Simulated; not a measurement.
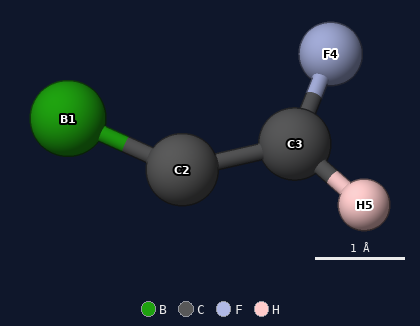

Figure 1. The structure as given in the input (ball-and-stick view, seen at a tilt; atoms are numbered from 1 in the order of the input). Bond lengths as drawn: B–C 1.44 Å, C–C 1.34 Å, C–F 1.28 Å and C–H 1.10 Å.

# Single-point calculation of C₂HBF (charge +1)

System: C₂HBF, charge +1.
Method: RKS B3LYP-D4/def2-TZVPP.

The geometry is a minimum found at another level. The geometry comes from this level: PBE0-D4/def2-TZVP.

### Input file
```yaml
crystal:
  periodic: [false, false, false]
  atoms:
    - {symbol: B, position_ang: [-1.638009, -0.506170, 1.128781]}
    - {symbol: C, position_ang: [-0.304649, -0.076126, 0.815462]}
    - {symbol: C, position_ang: [0.430780, 0.133425, -0.286546]}
    - {symbol: F, position_ang: [0.044605, -0.029623, -1.491859]}
    - {symbol: H, position_ang: [1.467273, 0.478494, -0.165828]}
basis:
  gaussian: {orbitals: def2-TZVPP}
total_charge: 1
hamiltonian: {xc: {name: B3LYP}, dispersion: d4}
```

Run on 2 threads of Intel Xeon, 163 GiB of memory available, shared host.

Run as:
```bash
dft run in.yaml --threads 2 --pin off --events-out ev --progress --plain --max-ram 4352MiB
```

### Output
```
Functional definition: B3LYP
  name "B3LYP"
  cite "Stephens, Devlin, Chabalowski & Frisch, J. Phys. Chem. 98, 11623 (1994) doi:10.1021/j100096a001"
  cite "Becke, Phys. Rev. A 38, 3098 (1988) doi:10.1103/PhysRevA.38.3098"
  cite "Lee, Yang & Parr, Phys. Rev. B 37, 785 (1988) doi:10.1103/PhysRevB.37.785"
  cite "Vosko, Wilk & Nusair, Can. J. Phys. 58, 1200 (1980) doi:10.1139/p80-159"
  parameter a0 = 0.2
  parameter ax = 0.72
  parameter ac = 0.81
  exchange = (1 - a0 - ax)*slater_x + ax*b88_x + a0*exact_x
  correlation = (1 - ac)*vwn_rpa_c + ac*lyp_c
744 factors; their error is unknown
mean field evaluation 1: about -5447.0693 eV, gradient 9.2e1 eV
mean field evaluation 2: about -5258.8110 eV, gradient 2.5e2 eV
mean field evaluation 4: about -5465.3348 eV, gradient 4.5e1 eV
mean field evaluation 8: about -5469.8260 eV, gradient 1.7e0 eV
mean field evaluation 16: about -5469.8423 eV, gradient 2.2e-3 eV
mean field -5469.84231929 eV, -201.0129976418 hartree, gradient 6.4e-6 eV, S^2 0.000000; 0 other end points of the search recorded, 0 dependent functions left out
reference -5469.84252837 eV, -201.0130053251 hartree; 13, 13 occupied and 125, 125 virtual orbitals, 744 factors
Total energy: -5469.94933899 eV, -201.0169305432 hartree
```

### Key numbers

```csv
quantity,value
outcome,converged
total energy,−5469.9493 eV
mean-field energy,−5469.8425 eV
dispersion energy,−0.1068 eV
SCF solution under orbital rotations,stable
wall time,0.8 s (CPU time 1.4 s)
peak memory,0.2 GiB
```
